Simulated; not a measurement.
Molecular dynamics, with input and output: C₂₂H₁₄S (part 1 of 4)

C₂₂H₁₄S, SMILES Sc1ccc(C#Cc2ccc(C#Cc3ccccc3)cc2)cc1, computed with RKS BLYP/def2-SVP.

The geometry comes from this level: r2SCAN-D4/def2-SVP.

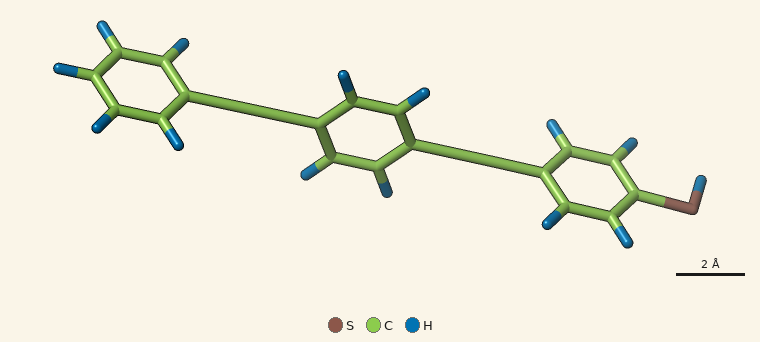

*The structure as given in the input (stick view, seen at a tilt).*

Bond lengths as drawn: C–C 1.22 to 1.43 Å, C–H 1.09 Å, C–S 1.77 Å and H–S 1.35 Å.

Input file
```yaml
crystal:
  periodic: [false, false, false]
  atoms:
    - {symbol: S, position_ang: [9.777074, 0.377489, 0.100288]}
    - {symbol: C, position_ang: [8.011359, 0.375556, 0.094061]}
    - {symbol: C, position_ang: [7.240137, 1.545473, -0.015497]}
    - {symbol: C, position_ang: [5.850346, 1.475615, -0.015587]}
    - {symbol: C, position_ang: [5.184126, 0.236043, 0.093458]}
    - {symbol: C, position_ang: [3.762647, 0.165875, 0.087557]}
    - {symbol: C, position_ang: [2.539506, 0.103684, 0.070365]}
    - {symbol: C, position_ang: [1.118343, 0.030594, 0.047674]}
    - {symbol: C, position_ang: [0.370532, 0.069991, 1.245908]}
    - {symbol: C, position_ang: [-1.016698, -0.001860, 1.220770]}
    - {symbol: C, position_ang: [-1.712334, -0.116360, -0.003751]}
    - {symbol: C, position_ang: [-3.133329, -0.190397, -0.030602]}
    - {symbol: C, position_ang: [-4.355880, -0.253355, -0.054864]}
    - {symbol: C, position_ang: [-5.779054, -0.327745, -0.084117]}
    - {symbol: C, position_ang: [-6.557738, 0.846074, -0.183191]}
    - {symbol: C, position_ang: [-7.949351, 0.767434, -0.212394]}
    - {symbol: C, position_ang: [-8.589133, -0.474725, -0.143752]}
    - {symbol: C, position_ang: [-7.826736, -1.643544, -0.045461]}
    - {symbol: C, position_ang: [-6.434534, -1.576615, -0.015505]}
    - {symbol: C, position_ang: [-0.964824, -0.155841, -1.202188]}
    - {symbol: C, position_ang: [0.422178, -0.083664, -1.176792]}
    - {symbol: C, position_ang: [5.969149, -0.932912, 0.205155]}
    - {symbol: C, position_ang: [7.357745, -0.865324, 0.204783]}
    - {symbol: H, position_ang: [9.931685, 1.713066, -0.027779]}
    - {symbol: H, position_ang: [7.728859, 2.520381, -0.101978]}
    - {symbol: H, position_ang: [5.260844, 2.391927, -0.101895]}
    - {symbol: H, position_ang: [0.898494, 0.158586, 2.198695]}
    - {symbol: H, position_ang: [-1.585340, 0.029456, 2.153535]}
    - {symbol: H, position_ang: [-6.053891, 1.814481, -0.236713]}
    - {symbol: H, position_ang: [-8.540308, 1.684704, -0.289484]}
    - {symbol: H, position_ang: [-9.681064, -0.531989, -0.167145]}
    - {symbol: H, position_ang: [-8.321653, -2.617573, 0.008228]}
    - {symbol: H, position_ang: [-5.835152, -2.487331, 0.061124]}
    - {symbol: H, position_ang: [-1.492938, -0.244640, -2.154846]}
    - {symbol: H, position_ang: [0.990941, -0.115305, -2.109467]}
    - {symbol: H, position_ang: [5.471910, -1.902340, 0.290940]}
    - {symbol: H, position_ang: [7.944080, -1.784919, 0.290495]}
basis:
  gaussian: {orbitals: def2-SVP}
hamiltonian: {xc: {name: BLYP}}
md: {timestep: 2 fs, n_steps: 25, ensemble: nvt_langevin, temperature: 500, initial_velocities: maxwell_boltzmann, friction: 0.01, seed: 156}
scf: {omitted_lower_state_checks: [starts]}
```

Launch command:
```bash
dft run in.yaml --threads 2 --pin off --events-out ev --progress --plain --max-ram 32768MiB --backend cuda --devices 0, --max-vram 18GiB
```

What the program printed
```
Functional definition: BLYP
  name "BLYP"
  cite "Becke, Phys. Rev. A 38, 3098 (1988) doi:10.1103/PhysRevA.38.3098"
  cite "Lee, Yang & Parr, Phys. Rev. B 37, 785 (1988) doi:10.1103/PhysRevB.37.785"
  parameter beta = 0.0042
  parameter a = 0.04918
  parameter b = 0.132
  parameter c = 0.2533
  parameter d = 0.349
  exchange = b88_x(beta = beta)
  correlation = lyp_c(a = a, b = b, c = c, d = d)
these checks for a lower state are left out or cut short: starts
4493 factors; their error is unknown
mean field evaluation 1: about -33806.5711 eV, gradient 1.1e2 eV
mean field evaluation 2: about -33706.2337 eV, gradient 2.0e2 eV
mean field evaluation 4: about -33843.4333 eV, gradient 2.2e1 eV
mean field evaluation 8: about -33844.9378 eV, gradient 1.2e0 eV
mean field evaluation 16: about -33844.6652 eV, gradient 1.3e-1 eV
mean field -33844.66528207 eV, -1243.7685083779 hartree, gradient 4.3e-5 eV, S^2 0.000000; 0 other end points of the search recorded, 0 dependent functions left out
the calculation of the forces begins
reference -33844.66599215 eV, -1243.7685344731 hartree; 81, 81 occupied and 315, 315 virtual orbitals, 4493 factors
md step     0: t =     0.00 fs  T =   486.5 K  F+E_penalty+E_count = -33844.66528207 eV  E_kin = 2.326680 eV  (38 SCF iters)
these checks for a lower state are left out or cut short: starts, cluster_reference, orbital_swaps, neighbouring_geometries, increment
4493 factors; their error is unknown
mean field evaluation 32: about -33844.1008 eV, gradient 1.4e-5 eV
mean field -33844.10080884 eV, -1243.7477643693 hartree, gradient 1.4e-5 eV, S^2 0.000000; 0 other end points of the search recorded, 0 dependent functions left out
the calculation of the forces begins
reference -33844.10151819 eV, -1243.7477904374 hartree; 81, 81 occupied and 315, 315 virtual orbitals, 4493 factors
md step     1: t =     2.00 fs  T =   392.4 K  F+E_penalty+E_count = -33844.10080884 eV  E_kin = 1.876481 eV  (35 SCF iters)
[... from here on the SCF iterations and repeated set-up lines of each step are left out, up to the last step ...]
md step     2: t =     4.00 fs  T =   353.1 K  F+E_penalty+E_count = -33843.87327409 eV  E_kin = 1.688795 eV  (36 SCF iters)
md step     3: t =     6.00 fs  T =   282.8 K  F+E_penalty+E_count = -33843.51541335 eV  E_kin = 1.352733 eV  (36 SCF iters)
md step     4: t =     8.00 fs  T =   228.2 K  F+E_penalty+E_count = -33843.18387636 eV  E_kin = 1.091335 eV  (36 SCF iters)
md step     5: t =    10.00 fs  T =   259.2 K  F+E_penalty+E_count = -33843.45270239 eV  E_kin = 1.239635 eV  (36 SCF iters)
md step     6: t =    12.00 fs  T =   235.1 K  F+E_penalty+E_count = -33843.24763929 eV  E_kin = 1.124156 eV  (36 SCF iters)
md step     7: t =    14.00 fs  T =   269.8 K  F+E_penalty+E_count = -33843.45517299 eV  E_kin = 1.290521 eV  (36 SCF iters)
md step     8: t =    16.00 fs  T =   307.4 K  F+E_penalty+E_count = -33843.50707348 eV  E_kin = 1.470216 eV  (36 SCF iters)
md step     9: t =    18.00 fs  T =   285.8 K  F+E_penalty+E_count = -33843.39984200 eV  E_kin = 1.367085 eV  (36 SCF iters)
md step    10: t =    20.00 fs  T =   341.6 K  F+E_penalty+E_count = -33843.75036807 eV  E_kin = 1.633799 eV  (36 SCF iters)
md step    11: t =    22.00 fs  T =   310.3 K  F+E_penalty+E_count = -33843.61053636 eV  E_kin = 1.483867 eV  (36 SCF iters)
md step    12: t =    24.00 fs  T =   332.5 K  F+E_penalty+E_count = -33843.57935815 eV  E_kin = 1.590427 eV  (36 SCF iters)
md step    13: t =    26.00 fs  T =   327.1 K  F+E_penalty+E_count = -33843.62762472 eV  E_kin = 1.564595 eV  (36 SCF iters)
md step    14: t =    28.00 fs  T =   314.0 K  F+E_penalty+E_count = -33843.43679102 eV  E_kin = 1.501932 eV  (36 SCF iters)
md step    15: t =    30.00 fs  T =   362.7 K  F+E_penalty+E_count = -33843.58338062 eV  E_kin = 1.734570 eV  (36 SCF iters)
md step    16: t =    32.00 fs  T =   351.9 K  F+E_penalty+E_count = -33843.60733527 eV  E_kin = 1.682898 eV  (36 SCF iters)
md step    17: t =    34.00 fs  T =   330.0 K  F+E_penalty+E_count = -33843.42894025 eV  E_kin = 1.578353 eV  (36 SCF iters)
md step    18: t =    36.00 fs  T =   340.0 K  F+E_penalty+E_count = -33843.46030168 eV  E_kin = 1.626209 eV  (36 SCF iters)
md step    19: t =    38.00 fs  T =   309.7 K  F+E_penalty+E_count = -33843.26388965 eV  E_kin = 1.481325 eV  (36 SCF iters)
md step    20: t =    40.00 fs  T =   283.0 K  F+E_penalty+E_count = -33843.13585922 eV  E_kin = 1.353319 eV  (36 SCF iters)
md step    21: t =    42.00 fs  T =   284.7 K  F+E_penalty+E_count = -33843.28148839 eV  E_kin = 1.361679 eV  (38 SCF iters)
md step    22: t =    44.00 fs  T =   239.8 K  F+E_penalty+E_count = -33843.10325951 eV  E_kin = 1.146847 eV  (36 SCF iters)
md step    23: t =    46.00 fs  T =   253.5 K  F+E_penalty+E_count = -33843.30545976 eV  E_kin = 1.212542 eV  (36 SCF iters)
md step    24: t =    48.00 fs  T =   271.8 K  F+E_penalty+E_count = -33843.35943362 eV  E_kin = 1.299861 eV  (36 SCF iters)
these checks for a lower state are left out or cut short: starts, cluster_reference, orbital_swaps, neighbouring_geometries, increment
4493 factors; their error is unknown
mean field -33843.39030536 eV, -1243.7216538483 hartree, gradient 1.5e-5 eV, S^2 0.000000; 0 other end points of the search recorded, 0 dependent functions left out
the calculation of the forces begins
reference -33843.39102337 eV, -1243.7216802343 hartree; 81, 81 occupied and 315, 315 virtual orbitals, 4493 factors
these checks for a lower state are left out or cut short: starts
4493 factors; their error is unknown
mean field -33843.39030536 eV, -1243.7216538483 hartree, gradient 1.3e-5 eV, S^2 0.000000; 0 other end points of the search recorded, 0 dependent functions left out
the calculation of the forces begins
reference -33843.39102337 eV, -1243.7216802343 hartree; 81, 81 occupied and 315, 315 virtual orbitals, 4493 factors
md step    25: t =    50.00 fs  T =   300.9 K  F+E_penalty+E_count = -33843.39030536 eV  E_kin = 1.439152 eV  (38 SCF iters)
```

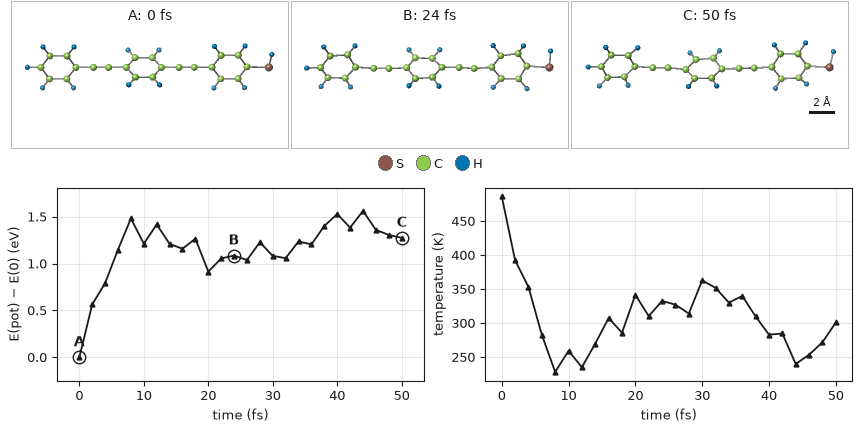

*Frames of the molecular dynamics (ball-and-stick, seen at a tilt) above the curves, on which the letters mark them.*

The trajectory kept here has 26 frames over 50 fs. The temperature starts at 486 K, ranges from 228 to 486 K and averages 305 K over the second half. The potential energy ends 1.275 eV above its first value. After an unweighted best fit of the last frame on the first, the root-mean-square displacement is 0.28 Å, and H24 has moved furthest (0.68 Å).

```
Total energy: -33843.39102337 eV, -1243.7216802343 hartree
Atom 0 at     9.792326     0.536676     0.275959 Å, force    -0.006526    -0.699725     0.325814 eV/Å
Atom 1 at     8.018643     0.347829    -0.011097 Å, force    -0.577667     1.350610     0.031699 eV/Å
Atom 2 at     7.205631     1.534281    -0.134178 Å, force     0.515062    -0.433188    -1.128639 eV/Å
Atom 3 at     5.792458     1.419397    -0.210431 Å, force     1.923073    -0.846013     0.938967 eV/Å
Atom 4 at     5.157124     0.168430     0.026750 Å, force     0.426000    -1.194874    -0.438653 eV/Å
Atom 5 at     3.726896     0.060618     0.063576 Å, force     1.503236     0.342537     0.285537 eV/Å
Atom 6 at     2.514077     0.089957     0.198088 Å, force    -0.003684    -0.314072     0.105266 eV/Å
Atom 7 at     1.124770    -0.047306     0.160320 Å, force    -1.501913     0.861331    -0.850183 eV/Å
Atom 8 at     0.277008    -0.016573     1.319028 Å, force     0.662736    -0.692189    -0.615254 eV/Å
Atom 9 at    -1.087551    -0.209433     1.217416 Å, force    -1.432454     0.095535     1.619011 eV/Å
Atom 10 at    -1.759170    -0.394521    -0.037619 Å, force     0.192184     1.304597     0.990813 eV/Å
Atom 11 at    -3.197416    -0.347259    -0.141057 Å, force     0.610566    -0.858395     0.032482 eV/Å
Atom 12 at    -4.422613    -0.445123    -0.203827 Å, force    -0.461475    -0.083190    -0.426496 eV/Å
Atom 13 at    -5.870144    -0.423942    -0.267269 Å, force     1.469287     1.739305     0.420222 eV/Å
Atom 14 at    -6.480730     0.868750    -0.146076 Å, force     1.197805     1.391348     0.188740 eV/Å
Atom 15 at    -7.870889     0.999914     0.007437 Å, force     1.328484    -0.505997     0.231376 eV/Å
Atom 16 at    -8.605172    -0.163245     0.152105 Å, force    -0.826156    -0.922402    -0.204181 eV/Å
Atom 17 at    -8.023423    -1.436849     0.021473 Å, force    -0.359078    -0.105004    -0.565762 eV/Å
Atom 18 at    -6.657314    -1.563233    -0.256889 Å, force    -1.411233     0.206377     0.541117 eV/Å
Atom 19 at    -0.910694    -0.296065    -1.163909 Å, force     0.391393    -0.216078    -0.202057 eV/Å
Atom 20 at     0.478745    -0.084331    -1.143050 Å, force    -1.597762    -0.809252     3.340328 eV/Å
Atom 21 at     5.981354    -1.024648     0.081311 Å, force     1.469170     1.899579    -0.158570 eV/Å
Atom 22 at     7.411196    -0.921542     0.017624 Å, force    -1.401658     1.313730    -0.068943 eV/Å
Atom 23 at    10.089595     1.256919    -0.815644 Å, force     0.072142     0.393730    -0.507293 eV/Å
Atom 24 at     7.766731     2.481505    -0.434276 Å, force    -0.867286    -0.681068     0.802174 eV/Å
Atom 25 at     5.243523     2.320381    -0.265794 Å, force    -1.101155     1.209602    -0.350953 eV/Å
Atom 26 at     0.651729     0.043705     2.341962 Å, force     0.600368     0.183017     0.049605 eV/Å
Atom 27 at    -1.607157    -0.161633     2.252653 Å, force     0.119022    -0.204459    -1.743369 eV/Å
Atom 28 at    -5.766382     1.787773    -0.067137 Å, force    -1.216789    -1.371342    -0.322019 eV/Å
Atom 29 at    -8.370004     1.937914     0.142783 Å, force    -0.228384     1.038586    -0.018438 eV/Å
Atom 30 at    -9.672333    -0.069441     0.326861 Å, force    -0.567269    -0.106564     0.137571 eV/Å
Atom 31 at    -8.631362    -2.359413     0.033017 Å, force    -0.066302     0.235854     0.200842 eV/Å
Atom 32 at    -6.289400    -2.550671    -0.343269 Å, force     0.982319    -1.294216    -0.219726 eV/Å
Atom 33 at    -1.361326    -0.460196    -2.115894 Å, force    -0.610242     0.074811    -1.213666 eV/Å
Atom 34 at     0.992196    -0.077700    -2.053900 Å, force     1.277267     0.117974    -1.578049 eV/Å
Atom 35 at     5.577749    -2.003868     0.159621 Å, force    -0.868444    -1.115974     0.019524 eV/Å
Atom 36 at     8.079858    -1.735049    -0.160042 Å, force     0.365361    -1.304525     0.351165 eV/Å
Dipole moment:    -0.205738     0.082344    -0.164658 e Å
Checks for a lower state left out: starts
```

Trajectory as extended XYZ (Å, eV, eV/Å), 22 of the 26 frames kept, from step=0 to step=25
```
37
Properties=species:S:1:pos:R:3:forces:R:3 step=0 time_fs=0.0 energy=-33844.66528 temperature=486.5
S     9.7771    0.3775    0.1003    0.5235  -0.2761   0.0291
C     8.0114    0.3756    0.0941    0.0635   0.0142  -0.0021
C     7.2401    1.5455   -0.0155    0.0738   0.2337  -0.0198
C     5.8503    1.4756   -0.0156   -0.1087   0.2297  -0.0232
C     5.1841    0.2360    0.0935   -0.1901  -0.0124   0.0132
C     3.7626    0.1659    0.0876    0.2940   0.0135  -0.0146
C     2.5395    0.1037    0.0704   -0.2957  -0.0141   0.0141
C     1.1183    0.0306    0.0477    0.1925   0.0101  -0.0026
C     0.3705    0.0700    1.2459    0.0961   0.0207   0.2318
C    -1.0167   -0.0019    1.2208   -0.1070   0.0077   0.2273
C    -1.7123   -0.1164   -0.0038   -0.1913  -0.0108  -0.0060
C    -3.1333   -0.1904   -0.0306    0.2947   0.0177   0.0100
C    -4.3559   -0.2534   -0.0549   -0.2989  -0.0173  -0.0058
C    -5.7791   -0.3277   -0.0841    0.2007   0.0110   0.0032
C    -6.5577    0.8461   -0.1832    0.0803   0.2235  -0.0135
C    -7.9494    0.7674   -0.2124   -0.1558   0.2393  -0.0192
C    -8.5891   -0.4747   -0.1438   -0.2757  -0.0153  -0.0068
C    -7.8267   -1.6435   -0.0455   -0.1314  -0.2539   0.0140
C    -6.4345   -1.5766   -0.0155    0.1024  -0.2136   0.0180
C    -0.9648   -0.1558   -1.2022   -0.0963  -0.0197  -0.2301
C     0.4222   -0.0837   -1.1768    0.1051  -0.0090  -0.2267
C     5.9691   -0.9329    0.2052   -0.0917  -0.2367   0.0192
C     7.3577   -0.8653    0.2048    0.1060  -0.2268   0.0231
H     9.9317    1.7131   -0.0278    0.0703   0.3002  -0.0279
H     7.7289    2.5204   -0.1020    0.0938   0.1878  -0.0162
H     5.2608    2.3919   -0.1019   -0.1093   0.1786  -0.0176
H     0.8985    0.1586    2.1987    0.0972   0.0160   0.1852
H    -1.5853    0.0295    2.1535   -0.1039   0.0069   0.1824
H    -6.0539    1.8145   -0.2367    0.0859   0.1899  -0.0106
H    -8.5403    1.6847   -0.2895   -0.1263   0.1841  -0.0156
H    -9.6811   -0.5320   -0.1671   -0.2219  -0.0111  -0.0044
H    -8.3217   -2.6176    0.0082   -0.1064  -0.1966   0.0111
H    -5.8352   -2.4873    0.0611    0.1046  -0.1799   0.0147
H    -1.4929   -0.2446   -2.1548   -0.0968  -0.0164  -0.1862
H     0.9909   -0.1153   -2.1095    0.1038  -0.0064  -0.1824
H     5.4719   -1.9023    0.2909   -0.0925  -0.1887   0.0170
H     7.9441   -1.7849    0.2905    0.1111  -0.1799   0.0180
```

Run time: the run behind this (37 atoms in its input) needed 2.3 min (wall time) on one NVIDIA H100 GPU, with 2 threads of AMD EPYC 7R13. The host and GPU were shared, and the program was a development build.
